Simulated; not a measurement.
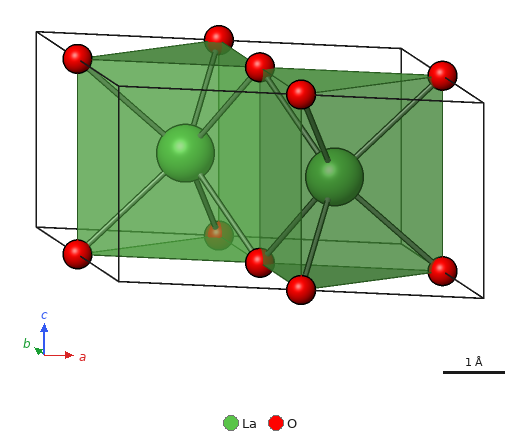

The structure (polyhedral view of the cell of the calculation, seen slightly off an axis; polyhedra are completed across the faces of the cell).

# Run report: La2O3, single-point calculation

- system: La2O3 (P6/mmm, 5 atoms in the cell)
- method: DFT PBE, scalar-relativistic, plane waves, PAW, no spin polarisation

The structure derives from an entry of the Crystallography Open Database. It belongs to a series of runs on one base structure; here: formal polarisation by the Berry phase.

## Log
```
Engine: dft, x86_64-unknown-linux-gnu
Pseudopotentials: kind: paw
Pseudopotential: La, paw, valence charge 11, recommended cutoff 420 eV (normal), La.paw
Pseudopotential: O, paw, valence charge 6, recommended cutoff 420 eV (normal), O.paw
Functional definition: PBE
  parameter kappa = 0.804
  parameter beta = 0.06672455060314922
  exchange = pbe_x(kappa = kappa, mu = beta*pi^2/3)
  correlation = pbe_c(beta = beta)
Crystal: 5 atoms, lattice volume = 115.547 Å³
Basis set: ecut = 420 eV, 2279 PW (Γ), exchange–correlation on 90×90×48 points (8 copies of the dense FFT grid, shifted against one another)
Bands: 25, of which v1, the nominal top of the filled ones, is band 20 counted from 1 (19 counted from 0)
Symmetry: 6 space group operations
Space group: P321 (ITA 150), of the structure as read, at distance tolerance 4.9e-5 Å
k-points: 44 of 288 (time reversal used)
Non-local potential: La, projectors of the file, l = 0: 3, l = 1: 2, l = 2: 2, l = 3: 3
Non-local potential: O, projectors of the file, l = 0: 2, l = 1: 2, l = 2: 1
PAW form: soft (Blöchl's): semilocal exchange-correlation on the pseudo side does not see the compensation charge
PAW one-centre angular grid: La, 590 points (default); XC on 64 Gauss nodes
PAW one-centre angular grid: O, 110 points (default); XC on 64 Gauss nodes
Initial density: superposition of atomic densities (neutral atoms: chi_scale 0, normalization atom), corrected by the library's trained network
Initial wavefunctions: pseudopotential atomic-orbital guess
Functional: x = pbe(κ = 0.804, μ = 0.2195149727645171), c = pbe(β = 0.06672455060314922)
SCF iter   1: F=—  HF=-14211.009527 eV  |F-HF|=—  |Δ(HF+E_count)|=         —  Δρ=3.48e-3  dr2=1.57e-2  ethr=1.77e-3  ⟨swp⟩=5.3  Hψ=4710  notcnv=0  defer=98
preconditioner: auto → Resta (q_TF=auto, 2.286 Å⁻¹)  ε∞=3.9  [insulator: Δε(μ)=1.636 eV  Ē_g=12.216 eV  n_scr=32 (ndim 8)  ℏωp=20.7 eV  f_vac=0.256  ε∞_Penn≈3.9]
SCF iter   2: F=—  HF=-14211.013885 eV  |F-HF|=—  |Δ(HF+E_count)|=   4.36e-3  Δρ=2.26e-3  dr2=5.75e-3  ethr=3.93e-5  ⟨swp⟩=4.4  Hψ=2382  notcnv=0  defer=129
SCF iter   3: F=—  HF=-14211.016559 eV  |F-HF|=—  |Δ(HF+E_count)|=   2.67e-3  Δρ=1.12e-3  dr2=2.13e-3  ethr=1.44e-5  ⟨swp⟩=3.0  Hψ=1623  notcnv=0  defer=131
SCF iter   4: F=—  HF=-14211.020424 eV  |F-HF|=—  |Δ(HF+E_count)|=   3.87e-3  Δρ=2.73e-4  dr2=1.49e-4  ethr=5.34e-6  ⟨swp⟩=5.5  Hψ=2217  notcnv=0  defer=131
SCF iter   5: F=—  HF=-14211.020946 eV  |F-HF|=—  |Δ(HF+E_count)|=   5.21e-4  Δρ=1.25e-4  dr2=1.72e-5  ethr=3.73e-7  ⟨swp⟩=3.5  Hψ=1936  notcnv=0  defer=113
SCF iter   6: F=—  HF=-14211.020934 eV  |F-HF|=—  |Δ(HF+E_count)|=   1.16e-5  Δρ=2.31e-5  dr2=1.21e-6  ethr=4.29e-8  ⟨swp⟩=2.0  Hψ=1598  notcnv=0  defer=93
SCF iter   7: F=—  HF=-14211.020932 eV  |F-HF|=—  |Δ(HF+E_count)|=   2.46e-6  Δρ=7.68e-6  dr2=8.85e-8  ethr=3.01e-9  ⟨swp⟩=2.1  Hψ=1645  notcnv=0  defer=82
SCF iter   8: F=—  HF=-14211.020932 eV  |F-HF|=—  |Δ(HF+E_count)|=   2.60e-9  Δρ=1.14e-6  dr2=2.19e-9  ethr=2.21e-10  ⟨swp⟩=2.4  Hψ=1821  notcnv=0  defer=82
SCF iter   9: F=—  HF=-14211.020932 eV  |F-HF|=—  |Δ(HF+E_count)|=   2.99e-9  Δρ=1.96e-7  dr2=5.94e-11  ethr=5.48e-12  ⟨swp⟩=2.1  Hψ=1761  notcnv=0  defer=82
SCF iter  10: F=-14211.020932 eV  HF=-14211.020932 eV  |F-HF|=9.09e-12  |Δ(HF+E_count)|=  2.07e-10  Δρ=4.10e-8  dr2=2.36e-12  ethr=1.00e-12  ⟨swp⟩=18.9  Hψ=8002  notcnv=0
SCF 1 converged in 10 iterations: F = -14211.020932 eV  dr2 = 2.36e-12
  greatest PAW one-centre occupation: 0.972 electrons in one spin orbital (limit 2), on the La atom at site 1 (counted from 0), in its partial waves of l = 0
```

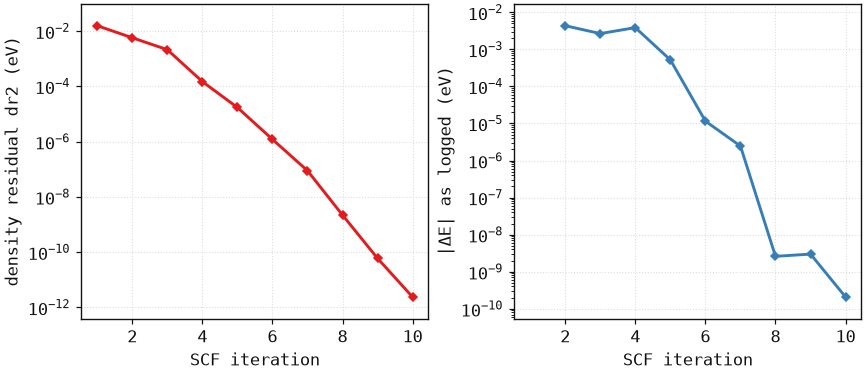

Convergence of the self-consistent field: density residual dr2 and size of the energy change against the SCF iteration. The residual falls at every step.

```
NSCF: frozen V_eff on 46 k-points
SCF converged after 10 iterations
Free energy (F): -14211.020932 eV
Harris-Foulkes:  -14211.020932 eV  (|F-HF|=9.09e-12)
Internal energy: -14211.020932 eV  (E = F + TS)
E sigma→0 (E₀):  -14211.020932 eV
Fermi energy:    5.751532 eV
--- Per-component energies (eV) ---
  E_band       = -183.245917
  E_kinetic    = 910.417202
  E_local      = -2814.760203  (includes V_loc(G=0)·N_el)
  E_nonlocal   = 336.483934
  E_hartree    = 1100.174669
  E_xc         = -502.560108
  E_vxc        = -580.628026  (∫ρ·V_xc dr)
  E_paw        = -11307.649844  (= ΣΔE_a)
  E_vpaw       = -235.115364  (= ΣTr[D̂ρ^β])
  E_aug_tail   = 0.007201  (compensation charges beyond the density's cutoff)
  E_ewald      = -1933.133781
  E_smearing   = -0.000000  (= −TS)
  E_closure    = 0.000000  (closes the sum)
  Σ components = -14211.020932   (vs F -14211.020932, Δ=0.00e0)
--- Forces (eV/Å), atoms counted from 1 ---
  atom   1  La     0.00000000    -0.00000000     0.00011731
  atom   2  La     0.00000000     0.00000000    -0.00011731
  atom   3  O     -0.00010994    -0.00019043    -0.00000000
  atom   4  O      0.00021989     0.00000000     0.00000000
  atom   5  O     -0.00010994     0.00019043    -0.00000000
  max |Σ_I F_I| component: 2.30e-18 eV/Å
--- Stress (GPa, compression-positive) ---
        0.025981      -0.000000      -0.000000
        0.000000       0.025981       0.000000
       -0.000000       0.000000      -0.008712
  P = ⅓ Tr σ = 0.0144 GPa (0.144 kbar)
--- Band table (eV; the first three rows and the last of 44) ---
  k-point 0: bands = ["-24.8023", "-24.6127", "-11.6065", "-11.6065", "-10.0182", "-8.3468", "-8.3468", "-7.5902", "-7.2777", "-6.5853", "-6.5853", "2.6223", "3.7181", "3.7181", "3.9163", "3.9163", "4.7915", "4.7915", "5.0910", "5.3023", "7.3735", "9.2227", "9.6873", "9.6873", "10.4190"]
  k-point 1: bands = ["-24.7557", "-24.5726", "-11.4759", "-11.4759", "-10.4654", "-8.2867", "-8.2867", "-7.6982", "-7.2994", "-6.8237", "-6.8237", "3.1931", "3.7801", "3.7801", "3.9718", "3.9718", "4.4847", "4.4847", "4.9203", "5.1432", "7.8020", "9.4356", "9.7952", "9.7952", "10.3682"]
  k-point 2: bands = ["-24.6395", "-24.4734", "-11.3086", "-11.1014", "-11.1014", "-8.5774", "-8.1358", "-8.1358", "-7.4493", "-7.4493", "-6.8119", "3.6306", "3.6306", "3.9579", "3.9579", "4.1424", "4.3048", "4.3048", "4.3974", "5.2749", "8.7390", "9.8212", "9.9903", "9.9903", "10.1770"]
  k-point 43: bands = ["-24.3971", "-24.3971", "-11.6475", "-11.6475", "-10.1989", "-8.7488", "-8.3095", "-8.3095", "-7.8312", "-7.6085", "-7.6085", "3.0974", "3.7652", "3.7652", "4.0339", "4.0774", "4.0774", "4.1398", "5.0845", "5.0845", "10.0289", "10.0289", "10.1191", "10.1191", "10.1957"]
--- Formal polarisation (Berry phase): one branch of a lattice of values; only differences between neighbouring runs are physical ---
  axis  mesh            electronic          ionic      p = total  spread (rad)  least overlap  resolved gap  δp at fixed H ≤   (phases in cycles; p mod 1; gap in eV; gap and δp judge the states as solved, not the mesh's step, its correction or the SCF's stop)
  b1    6×6×8           0.00000000    17.00000000    17.00000000      0.000000         0.9758        2.0712           9.0e-6
  b2    6×6×8          -0.00000000    17.00000000    17.00000000      0.000000         0.9758        2.0712           9.0e-6
  b3    6×6×8           0.00000000    11.00000000    11.00000000      0.000000         0.9623        2.0712           1.2e-5
  quantum along a1:   0.05513866 e/Å² =    88.341881 µC/cm²
  quantum along a2:   0.05513866 e/Å² =    88.341881 µC/cm²
  quantum along a3:   0.02844717 e/Å² =    45.577396 µC/cm²
  P = (  0.46867865,   0.81177524,   0.31291890) e/Å² = (  750.905984,  1300.607317,   501.351351) µC/cm²  (mod the quanta)
```

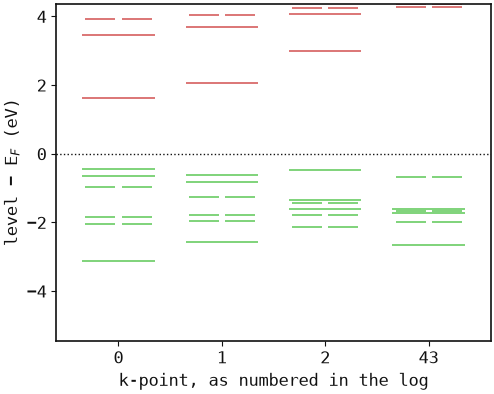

Kohn–Sham levels near the Fermi level (dotted) at the few k-points that the log prints; levels within 0.02 eV of each other stand side by side. Among these points the highest filled and lowest empty levels are 2.07 eV apart; the gap on the full mesh, 1.62 eV, has an edge at a point that isn't printed.

This output came from the following input.

## Input file
```yaml
crystal:
  lattice:
    - [6.3711103716, 0.0, 0.0]
    - [-3.1855551858, 5.5175434321, 0.0]
    - [0.0, 0.0, 3.2869870531]
  atoms:
    - { symbol: La, position: [0.3333333333, 0.6666666667, 0.4999818473] }
    - { symbol: La, position: [0.6666666667, 0.3333333333, 0.5000181527] }
    - { symbol: O, position: [0.5000285163, 0.5000285163, 0.0] }
    - { symbol: O, position: [0.4999714837, 0.0, 0.0] }
    - { symbol: O, position: [0.0, 0.4999714837, 0.0] }
basis:
  ecutwfc: 420
  ecutrho_ratio: 4
kpoints:
  mp_grid: { grid: [6, 6, 8] }
hamiltonian:
  xc: pbe
scf:
  occupations: { method: fixed }
  convergence: { dr2_threshold: 1.0e-11 }
output:
  forces: true
  stress: true
  eigenvalues: true
  polarization: {}
```

Launch command:
```bash
dft run input.yaml --threads 8 --pin off --max-ram 15360MiB --backend cpu --events-out ev --progress --plain --runs-dir out
```

## Key numbers

- outcome: converged
- space group (tolerance 0.01 Å): P6/mmm (191)
- electrons treated: 40
- free energy: −14211.0209 eV
- Fermi energy: 5.752 eV
- gap on the k-point mesh: 1.62 eV
- pressure: 0.01 GPa
- largest force (length of the vector): under 0.001 eV/Å
- hardware: 8 threads of AMD EPYC (Zen 3), 64 GiB of memory available, shared host
- wall time: 4.7 s (CPU time 31 s)
- peak memory: 0.69 GiB
